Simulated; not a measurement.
# CH4ClInOS: a spread of methods and bases

How do the results and run time of CH4ClInOS respond when the settings are drawn wide?

The runs use an electronic-structure code, Gaussian basis; the settings change from run to run.

### Step 1. The molecule

The structure was relaxed beforehand with PBE0-D4 in a triple-zeta def2 set. In takes a core potential in def2 sets; no spin-orbit term is included.

SMILES `C[O][In]([SH])[Cl]`, 9 atoms, charge 0, spin multiplicity 1.

Atoms are counted from 1 here; the program's logs count them from 0.

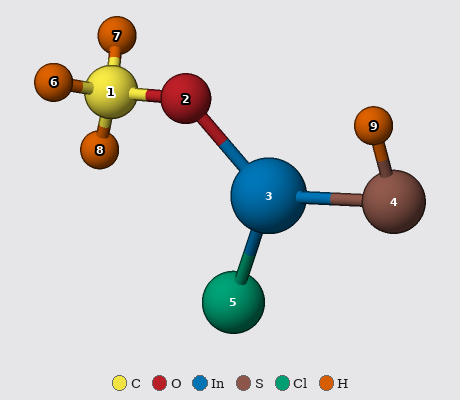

The structure; carbon yellow, oxygen red, indium blue, sulfur brown, chlorine teal, hydrogen orange; atoms are numbered from 1 in the order of the file.

### Step 2. SPW92/STO-3G

Input file in.yaml:

```yaml
crystal:
  periodic: [false, false, false]
  atoms:
    - {symbol: C, position_ang: [1.045578, 1.115317, 0.751923]}
    - {symbol: O, position_ang: [0.387535, -0.128026, 0.676878]}
    - {symbol: In, position_ang: [-0.833081, -0.601099, -0.787881]}
    - {symbol: S, position_ang: [-1.870425, -2.709095, -0.883680]}
    - {symbol: Cl, position_ang: [-1.173919, 1.058920, -2.369241]}
    - {symbol: H, position_ang: [0.859712, 1.564301, 1.733798]}
    - {symbol: H, position_ang: [2.126771, 0.974075, 0.640762]}
    - {symbol: H, position_ang: [0.721117, 1.832909, -0.011768]}
    - {symbol: H, position_ang: [-1.263298, -3.107312, 0.249208]}
basis:
  gaussian: {orbitals: STO-3G}
hamiltonian: {xc: {name: SPW92}}
```

Started as:

```console
$ dft run in.yaml --threads 4 --pin off --events-out ev --progress --plain --max-ram 10444MiB
```

The program printed:

```text
Functional definition: SPW92
  name "SPW92"
  cite "Dirac, Proc. Camb. Phil. Soc. 26, 376 (1930) doi:10.1017/S0305004100016108"
  cite "Slater, Phys. Rev. 81, 385 (1951) doi:10.1103/PhysRev.81.385"
  cite "Perdew & Wang, Phys. Rev. B 45, 13244 (1992) doi:10.1103/PhysRevB.45.13244"
  exchange = slater_x
  correlation = pw_c
764 factors; integrals over basis functions are off by at most 5.3e-5 eV
mean field evaluation 1: about -180641.3727 eV, gradient 3.9e1 eV
mean field evaluation 2: about -180599.8454 eV, gradient 1.2e2 eV
mean field evaluation 4: about -180646.9461 eV, gradient 1.1e1 eV
mean field evaluation 8: about -180647.4470 eV, gradient 2.5e-1 eV
mean field evaluation 16: about -180647.4474 eV, gradient 1.3e-5 eV
mean field -180647.44741406 eV, -6638.6712452292 hartree, gradient 1.3e-5 eV, S^2 0.000000; 0 other end points of the search recorded, 0 dependent functions left out
reference -180647.44743751 eV, -6638.6712460907 hartree; 50, 50 occupied and 9, 9 virtual orbitals, 764 factors
Total energy: -180647.44743751 eV, -6638.6712460907 hartree
```

Run time: 0.45 s. Hardware: 4 threads of Arm Neoverse V2, shared host.

### Step 3. CAM-B3LYP/x2c-TZVPPall

This run has charge -1, multiplicity 2, D3(BJ) dispersion.

in.yaml, as its differences from that of step 2:

```diff
@@ -13,3 +13,6 @@
 basis:
-  gaussian: {orbitals: STO-3G}
-hamiltonian: {xc: {name: SPW92}}
+  gaussian: {orbitals: x2c-TZVPPall}
+total_charge: -1
+magnetization: {spin_polarized: true, initial_magnetization: 1}
+hamiltonian: {xc: {name: CAM-B3LYP}, dispersion: d3bj}
+output: {forces: true}
```

The command is unchanged.

The program printed, cut to the lines that bear on the results:

```text
Functional definition: CAM-B3LYP
  name "CAM-B3LYP"
  cite "Yanai, Tew & Handy, Chem. Phys. Lett. 393, 51 (2004) doi:10.1016/j.cplett.2004.06.011"
  cite "Iikura, Tsuneda, Yanai & Hirao, J. Chem. Phys. 115, 3540 (2001) doi:10.1063/1.1383587"
  cite "Becke, Phys. Rev. A 38, 3098 (1988) doi:10.1103/PhysRevA.38.3098"
  cite "Lee, Yang & Parr, Phys. Rev. B 37, 785 (1988) doi:10.1103/PhysRevB.37.785"
  cite "Vosko, Wilk & Nusair, Can. J. Phys. 58, 1200 (1980) doi:10.1139/p80-159"
[...]
  # Exact exchange under (alpha + beta erf(omega r))/r, Becke's under what is left of 1/r.
[...]
1823 factors; their error is unknown
337 factors; integrals over basis functions are off by at most 1.3e-5 eV
[...]
mean field -186622.20078473 eV, -6858.2393817677 hartree, gradient 3.6e-5 eV, S^2 0.753774; 2 other end points of the search recorded, 0 dependent functions left out
[...]
Total energy: -186622.40144023 eV, -6858.2467557213 hartree
Relativity: scalar
Atom 0 at     1.045578     1.115317     0.751923 Å, force    -0.215943    -0.623480     0.171329 eV/Å
Atom 1 at     0.387535    -0.128026     0.676878 Å, force     1.510695     0.948496     1.584316 eV/Å
Atom 2 at    -0.833081    -0.601099    -0.787881 Å, force     0.094546    -0.102867     0.017401 eV/Å
Atom 3 at    -1.870425    -2.709095    -0.883680 Å, force    -1.085535    -2.422478     0.096111 eV/Å
Atom 4 at    -1.173919     1.058920    -2.369241 Å, force    -0.389644     1.898229    -1.759616 eV/Å
Atom 5 at     0.859712     1.564301     1.733798 Å, force     0.095837     0.160876     0.034988 eV/Å
Atom 6 at     2.126771     0.974075     0.640762 Å, force     0.089033     0.133384     0.017543 eV/Å
Atom 7 at     0.721117     1.832909    -0.011768 Å, force    -0.019037    -0.014528    -0.032758 eV/Å
Atom 8 at    -1.263298    -3.107312     0.249208 Å, force    -0.079953     0.022368    -0.129314 eV/Å
Dipole moment:     0.200827     0.111128     0.226919 e Å
```

Run time: 24 s. Hardware: 4 threads of Arm Neoverse V2, shared host; peak memory 1.7 GiB.

Largest force 2.656 eV/Å, ⟨S²⟩ 0.754.

### Step 4. RPA/ANO-RCC-VTZP

Set apart from the defaults: relativity set to scalar.

in.yaml, as its differences from that of step 3:

```diff
@@ -13,6 +13,4 @@
 basis:
-  gaussian: {orbitals: x2c-TZVPPall}
-total_charge: -1
-magnetization: {spin_polarized: true, initial_magnetization: 1}
-hamiltonian: {xc: {name: CAM-B3LYP}, dispersion: d3bj}
-output: {forces: true}
+  gaussian: {orbitals: ANO-RCC-VTZP}
+hamiltonian: {xc: {name: HF}, pseudopotentials: {relativity: scalar}}
+correlation: {method: rpa}
```

Same command.

The program printed:

```text
Functional definition: HF
  name "HF"
  cite "Fock, Z. Phys. 61, 126 (1930) doi:10.1007/BF01340294"
  parent pbe
  exchange = exact_x
  correlation = 0
1665 factors; integrals over basis functions are off by at most 1.3e-3 eV
mean field evaluation 1: about -186476.9447 eV, gradient 4.0e1 eV
mean field evaluation 2: about -186477.0554 eV, gradient 4.0e1 eV
mean field evaluation 4: about -186480.6525 eV, gradient 4.4e0 eV
mean field evaluation 8: about -186480.7249 eV, gradient 1.8e-1 eV
mean field -186480.72503189 eV, -6853.0402437465 hartree, gradient 2.2e-6 eV, S^2 0.000000; 0 other end points of the search recorded, 0 dependent functions left out
30 core orbitals not correlated: weight in the atoms' cores, before any rotation towards them, 1.000 or more for the frozen orbitals, at most 0.000 for the correlated occupied ones
reference -186480.72503189 eV, -6853.0402437465 hartree; 20, 20 occupied and 202, 202 virtual orbitals, 1665 factors
Total energy: -186518.58977100 eV, -6854.4317472434 hartree
Relativity: scalar
```

Run time: 15 s. Hardware: 4 threads of Arm Neoverse V2, shared host; peak memory 0.96 GiB.

### Step 5. B2GP-PLYP/def2-mTZVP

Options: relativity set to none.

in.yaml, as its differences from that of step 4:

```diff
@@ -13,4 +13,3 @@
 basis:
-  gaussian: {orbitals: ANO-RCC-VTZP}
-hamiltonian: {xc: {name: HF}, pseudopotentials: {relativity: scalar}}
-correlation: {method: rpa}
+  gaussian: {orbitals: def2-mTZVP}
+hamiltonian: {xc: {name: B2GP-PLYP}, pseudopotentials: {relativity: none}}
```

Same command.

The program printed, cut to the lines that bear on the results:

```text
Functional definition: B2GP-PLYP
  name "B2GP-PLYP"
  cite "Karton, Tarnopolsky, Lamère, Schatz & Martin, J. Phys. Chem. A 112, 12868 (2008) doi:10.1021/jp801805p"
  cite "Becke, Phys. Rev. A 38, 3098 (1988) doi:10.1103/PhysRevA.38.3098"
  cite "Lee, Yang & Parr, Phys. Rev. B 37, 785 (1988) doi:10.1103/PhysRevB.37.785"
[...]
1347 factors; integrals over basis functions are off by at most 1.1e-3 eV
[...]
mean field -31653.31287771 eV, -1163.2377928699 hartree, gradient 8.3e-6 eV, S^2 0.000000; 0 other end points of the search recorded, 0 dependent functions left out
16 core orbitals not correlated: weight in the atoms' cores, before any rotation towards them, 1.000 or more for the frozen orbitals, at most 0.000 for the correlated occupied ones
reference -31653.31302446 eV, -1163.2377982627 hartree; 20, 20 occupied and 99, 99 virtual orbitals, 1347 factors
second order -23.14321840 eV of doubles, -0.00000000 eV of singles
Total energy: -31661.64458308 eV, -1163.5439773947 hartree
```

Wall time 2.9 s (4 threads of Arm Neoverse V2, shared host); peak memory 0.33 GiB.

### Step 6. B2PLYP/STO-3G

Set apart from the defaults: charge -1, multiplicity 2, finite nuclei, relativity set to scalar, high accuracy, the search for lower states set to light.

in.yaml, as its differences from that of step 5:

```diff
@@ -13,3 +13,7 @@
 basis:
-  gaussian: {orbitals: def2-mTZVP}
-hamiltonian: {xc: {name: B2GP-PLYP}, pseudopotentials: {relativity: none}}
+  gaussian: {orbitals: STO-3G, nuclear_model: gaussian}
+total_charge: -1
+magnetization: {spin_polarized: true, initial_magnetization: 1}
+hamiltonian: {xc: {name: B2PLYP}, pseudopotentials: {relativity: scalar}}
+accuracy: high
+scf: {lower_state_search: light}
```

Same command.

The program printed, cut to the lines that bear on the results:

```text
Functional definition: B2PLYP
  name "B2PLYP"
  cite "Grimme, J. Chem. Phys. 124, 034108 (2006) doi:10.1063/1.2148954"
  cite "Becke, Phys. Rev. A 38, 3098 (1988) doi:10.1103/PhysRevA.38.3098"
  cite "Lee, Yang & Parr, Phys. Rev. B 37, 785 (1988) doi:10.1103/PhysRevB.37.785"
[...]
1165 factors; integrals over basis functions are off by at most 2.7e-8 eV
[...]
mean field -183543.58367102 eV, -6745.1022896006 hartree, gradient 8.0e-8 eV, S^2 0.759861; 2 other end points of the search recorded, 0 dependent functions left out
30 core orbitals not correlated: weight in the atoms' cores, before any rotation towards them, 1.000 or more for the frozen orbitals, at most 0.000 for the correlated occupied ones
reference -183543.58369536 eV, -6745.1022904950 hartree; 21, 20 occupied and 8, 9 virtual orbitals, 1165 factors
second order -4.68047325 eV of doubles, -0.00000000 eV of singles
Total energy: -183544.84742313 eV, -6745.1487316342 hartree
Relativity: scalar
```

Wall time 5 s (4 threads of Arm Neoverse V2, shared host); peak memory 0.42 GiB.

⟨S²⟩ 0.760.

### Step 7. B3LYP5/x2c-TZVPPall

Options: high accuracy.

in.yaml, as its differences from that of step 6:

```diff
@@ -13,7 +13,5 @@
 basis:
-  gaussian: {orbitals: STO-3G, nuclear_model: gaussian}
-total_charge: -1
-magnetization: {spin_polarized: true, initial_magnetization: 1}
-hamiltonian: {xc: {name: B2PLYP}, pseudopotentials: {relativity: scalar}}
+  gaussian: {orbitals: x2c-TZVPPall}
+hamiltonian: {xc: {name: B3LYP5}}
 accuracy: high
-scf: {lower_state_search: light}
+output: {forces: true}
```

Launched as before.

The program printed, cut to the lines that bear on the results:

```text
Functional definition: B3LYP5
  name "B3LYP5"
  cite "Stephens, Devlin, Chabalowski & Frisch, J. Phys. Chem. 98, 11623 (1994) doi:10.1021/j100096a001"
  cite "Becke, Phys. Rev. A 38, 3098 (1988) doi:10.1103/PhysRevA.38.3098"
  cite "Lee, Yang & Parr, Phys. Rev. B 37, 785 (1988) doi:10.1103/PhysRevB.37.785"
  cite "Vosko, Wilk & Nusair, Can. J. Phys. 58, 1200 (1980) doi:10.1139/p80-159"
[...]
4573 factors; integrals over basis functions are off by at most 1.7e-7 eV
[...]
mean field -186605.89598289 eV, -6857.6401913518 hartree, gradient 2.2e-8 eV, S^2 0.000000; 0 other end points of the search recorded, 0 dependent functions left out
[...]
reference -186605.89602827 eV, -6857.6401930198 hartree; 50, 50 occupied and 212, 212 virtual orbitals, 4573 factors
Total energy: -186605.89602827 eV, -6857.6401930198 hartree
Relativity: scalar
Atom 0 at     1.045578     1.115317     0.751923 Å, force     0.214152     0.353995     0.068763 eV/Å
Atom 1 at     0.387535    -0.128026     0.676878 Å, force     0.083826    -0.163397     0.237935 eV/Å
Atom 2 at    -0.833081    -0.601099    -0.787881 Å, force    -0.062593    -0.079600    -0.038251 eV/Å
Atom 3 at    -1.870425    -2.709095    -0.883680 Å, force    -0.158856    -0.344143    -0.002223 eV/Å
Atom 4 at    -1.173919     1.058920    -2.369241 Å, force    -0.068743     0.291453    -0.291251 eV/Å
Atom 5 at     0.859712     1.564301     1.733798 Å, force     0.013859    -0.009486    -0.033992 eV/Å
Atom 6 at     2.126771     0.974075     0.640762 Å, force    -0.036220     0.011132     0.008265 eV/Å
Atom 7 at     0.721117     1.832909    -0.011768 Å, force     0.026202    -0.036321     0.051232 eV/Å
Atom 8 at    -1.263298    -3.107312     0.249208 Å, force    -0.011627    -0.023634    -0.000480 eV/Å
Dipole moment:     0.092616    -0.129981     0.203741 e Å
```

Run time: 29 s. Hardware: 4 threads of Arm Neoverse V2, shared host; peak memory 2.1 GiB.

Largest force 0.419 eV/Å, dipole 1.24 D.

### Step 8. revPBE/x2c-TZVPPall

Options: the search for lower states set to full.

in.yaml, as its differences from that of step 7:

```diff
@@ -14,4 +14,4 @@
   gaussian: {orbitals: x2c-TZVPPall}
-hamiltonian: {xc: {name: B3LYP5}}
-accuracy: high
+hamiltonian: {xc: {name: revPBE}}
+scf: {lower_state_search: full}
 output: {forces: true}
```

Launched as before.

The program printed, cut to the lines that bear on the results:

```text
Functional definition: revPBE
  name "revPBE"
  cite "Zhang & Yang, Phys. Rev. Lett. 80, 890 (1998) doi:10.1103/PhysRevLett.80.890"
  cite "Perdew, Burke & Ernzerhof, Phys. Rev. Lett. 77, 3865 (1996) doi:10.1103/PhysRevLett.77.3865"
[...]
1709 factors; their error is unknown
[...]
mean field -186603.93127563 eV, -6857.5679896918 hartree, gradient 3.4e-5 eV, S^2 0.000000; 0 other end points of the search recorded, 0 dependent functions left out
[...]
reference -186603.93133360 eV, -6857.5679918224 hartree; 50, 50 occupied and 212, 212 virtual orbitals, 1709 factors
Total energy: -186603.93133360 eV, -6857.5679918224 hartree
Relativity: scalar
Atom 0 at     1.045578     1.115317     0.751923 Å, force     0.176960     0.388795    -0.017534 eV/Å
Atom 1 at     0.387535    -0.128026     0.676878 Å, force     0.159135    -0.467688     0.574814 eV/Å
Atom 2 at    -0.833081    -0.601099    -0.787881 Å, force    -0.201951    -0.131592    -0.213783 eV/Å
Atom 3 at    -1.870425    -2.709095    -0.883680 Å, force    -0.352041    -0.399047    -0.241603 eV/Å
Atom 4 at    -1.173919     1.058920    -2.369241 Å, force    -0.102782     0.394503    -0.407131 eV/Å
Atom 5 at     0.859712     1.564301     1.733798 Å, force    -0.039236     0.125256     0.248901 eV/Å
Atom 6 at     2.126771     0.974075     0.640762 Å, force     0.279483    -0.018501    -0.023818 eV/Å
Atom 7 at     0.721117     1.832909    -0.011768 Å, force    -0.036596     0.188306    -0.140740 eV/Å
Atom 8 at    -1.263298    -3.107312     0.249208 Å, force     0.117028    -0.080031     0.220894 eV/Å
Dipole moment:     0.104248    -0.126488     0.219987 e Å
```

Wall time 4.2 s (4 threads of Arm Neoverse V2, shared host); peak memory 0.49 GiB.

Largest force 0.758 eV/Å, dipole 1.32 D.

### Step 9. wB97M-V/ANO-RCC-VTZP

in.yaml, as its differences from that of step 8:

```diff
@@ -13,5 +13,4 @@
 basis:
-  gaussian: {orbitals: x2c-TZVPPall}
-hamiltonian: {xc: {name: revPBE}}
-scf: {lower_state_search: full}
+  gaussian: {orbitals: ANO-RCC-VTZP}
+hamiltonian: {xc: {name: wB97M-V}}
 output: {forces: true}
```

Launched as before.

The program printed, cut to the lines that bear on the results:

```text
Functional definition: wB97M-V
  name "wB97M-V"
  cite "Mardirossian & Head-Gordon, J. Chem. Phys. 144, 214110 (2016) doi:10.1063/1.4952647"
  cite "Becke, J. Chem. Phys. 107, 8554 (1997) doi:10.1063/1.475007"
  cite "Vydrov & Van Voorhis, J. Chem. Phys. 133, 244103 (2010) doi:10.1063/1.3521275"
  # Of w^i u^j: cxij and so on, Table III.
[...]
  gx(w, u) = 1 - cx + cx01*u + cx10*w
  gss(w, u) = css00 + css04*u^4 + css10*w + css20*w^2 + css43*w^4*u^3
  gos(w, u) = cos00 + cos10*w + (cos20 + cos21*u)*w^2 + (cos60 + cos61*u)*w^6
[...]
      + integral(e_c_pw_mod_opposite_spin*gos(b97_w_opposite, b97_u_opposite)) + vv10(b, c)
2042 factors; their error is unknown
408 factors; integrals over basis functions are off by at most 1.8e-5 eV
[...]
Total energy: -186596.14997950 eV, -6857.2820323333 hartree
Relativity: scalar
Atom 0 at     1.045578     1.115317     0.751923 Å, force     0.217296     0.358285     0.070531 eV/Å
Atom 1 at     0.387535    -0.128026     0.676878 Å, force    -0.149897    -0.236209    -0.061938 eV/Å
Atom 2 at    -0.833081    -0.601099    -0.787881 Å, force     0.008483    -0.027637     0.039510 eV/Å
Atom 3 at    -1.870425    -2.709095    -0.883680 Å, force     0.027438    -0.011421     0.043708 eV/Å
Atom 4 at    -1.173919     1.058920    -2.369241 Å, force     0.000965     0.013929    -0.009780 eV/Å
Atom 5 at     0.859712     1.564301     1.733798 Å, force     0.025285    -0.049599    -0.114168 eV/Å
Atom 6 at     2.126771     0.974075     0.640762 Å, force    -0.124302     0.012771     0.014735 eV/Å
Atom 7 at     0.721117     1.832909    -0.011768 Å, force     0.018335    -0.082148     0.065029 eV/Å
Atom 8 at    -1.263298    -3.107312     0.249208 Å, force    -0.023604     0.022029    -0.047628 eV/Å
Dipole moment:     0.089439    -0.125514     0.194854 e Å
```

It took 38 s on 4 threads of Arm Neoverse V2, shared host; peak memory 1.7 GiB.

Largest force 0.425 eV/Å, dipole 1.19 D.

### Step 10. BLYP/def2-TZVP

Options: a point charge of 1.00 e beside it.

in.yaml, as its differences from that of step 9:

```diff
@@ -13,4 +13,4 @@
 basis:
-  gaussian: {orbitals: ANO-RCC-VTZP}
-hamiltonian: {xc: {name: wB97M-V}}
+  gaussian: {orbitals: def2-TZVP, point_charges: [{charge: 1.00, position_ang: [4.745, -0.810, 0.871]}]}
+hamiltonian: {xc: {name: BLYP}}
 output: {forces: true}
```

Same command.

The program printed, cut to the lines that bear on the results:

```text
Functional definition: BLYP
  name "BLYP"
  cite "Becke, Phys. Rev. A 38, 3098 (1988) doi:10.1103/PhysRevA.38.3098"
  cite "Lee, Yang & Parr, Phys. Rev. B 37, 785 (1988) doi:10.1103/PhysRevB.37.785"
[...]
1412 factors; their error is unknown
[...]
mean field -31683.49190816 eV, -1164.3468517828 hartree, gradient 2.7e-5 eV, S^2 0.000000; 0 other end points of the search recorded, 0 dependent functions left out
[...]
reference -31683.49231383 eV, -1164.3468666908 hartree; 36, 36 occupied and 174, 174 virtual orbitals, 1412 factors
Total energy: -31683.49231383 eV, -1164.3468666908 hartree
Atom 0 at     1.045578     1.115317     0.751923 Å, force    -0.326059     0.385007     0.130306 eV/Å
Atom 1 at     0.387535    -0.128026     0.676878 Å, force     0.671693    -0.326322     0.777858 eV/Å
Atom 2 at    -0.833081    -0.601099    -0.787881 Å, force    -0.736829    -0.271454    -0.598948 eV/Å
Atom 3 at    -1.870425    -2.709095    -0.883680 Å, force    -0.279495    -0.417022    -0.208194 eV/Å
Atom 4 at    -1.173919     1.058920    -2.369241 Å, force    -0.005619     0.436933    -0.358697 eV/Å
Atom 5 at     0.859712     1.564301     1.733798 Å, force     0.049366     0.114648     0.175878 eV/Å
Atom 6 at     2.126771     0.974075     0.640762 Å, force     0.589809     0.028853    -0.071562 eV/Å
Atom 7 at     0.721117     1.832909    -0.011768 Å, force     0.076013     0.125892    -0.103237 eV/Å
Atom 8 at    -1.263298    -3.107312     0.249208 Å, force     0.074783    -0.122893     0.242447 eV/Å
Dipole moment:    -0.282753    -0.151182     0.091542 e Å
```

Wall time 2.6 s (4 threads of Arm Neoverse V2, shared host); peak memory 0.28 GiB.

Largest force 1.078 eV/Å, dipole 1.60 D.

### Step 11. All runs side by side

| level | charge | multiplicity | geometry | functions | energy (eV) | time |
| --- | --- | --- | --- | --- | --- | --- |
| SPW92/STO-3G | 0 | 1 | relaxed | 59 | -180647.447 | 0.45 s |
| CAM-B3LYP/x2c-TZVPPall | -1 | 2 | relaxed | 262 | -186622.401 | 24 s |
| RPA/ANO-RCC-VTZP | 0 | 1 | relaxed | 252 | -186518.590 | 15 s |
| B2GP-PLYP/def2-mTZVP | 0 | 1 | relaxed | 135 | -31661.645 | 2.9 s |
| B2PLYP/STO-3G | -1 | 2 | relaxed | 59 | -183544.847 | 5 s |
| B3LYP5/x2c-TZVPPall | 0 | 1 | relaxed | 262 | -186605.896 | 29 s |
| revPBE/x2c-TZVPPall | 0 | 1 | relaxed | 262 | -186603.931 | 4.2 s |
| wB97M-V/ANO-RCC-VTZP | 0 | 1 | relaxed | 252 | -186596.150 | 38 s |
| BLYP/def2-TZVP | 0 | 1 | relaxed, point charge | 210 | -31683.492 | 2.6 s |

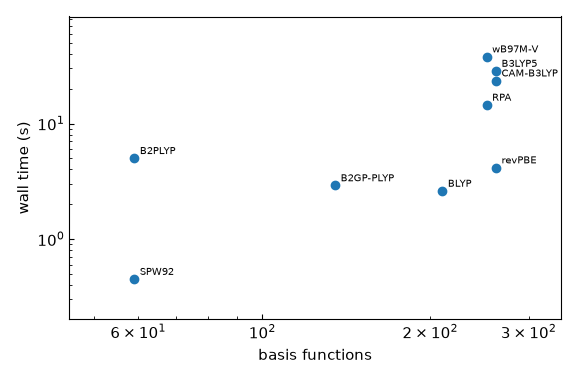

Wall time against the number of basis functions (shared host).

### Step 12. What came out

```
                                         quantity                       value
                                             runs                           9
                                         quickest        SPW92/STO-3G, 0.45 s
                                          slowest  wB97M-V/ANO-RCC-VTZP, 38 s
spread of total energies, same state and geometry                 154944.3 eV
                  dipole, same state and geometry              1.19 to 1.32 D
```

Run time spans a factor of 84, from SPW92/STO-3G to wB97M-V/ANO-RCC-VTZP. The jobs differ in tasks and options as well as level. Total energies at one charge and spin differ by 154944 eV between levels, so only differences within one level mean anything. Some of these runs are scalar-relativistic and others not, which shifts the totals of all-electron atoms past neon by several eV an atom and more; core potentials, where a basis has them, take the core out of the total altogether. At the PBE0-D4/def2-TZVP geometry and in the same state, the sound runs without point charges leave forces up to 0.76 eV/Å (revPBE/x2c-TZVPPall). At that geometry and state the dipole changes by 10 % between the lowest and highest value.
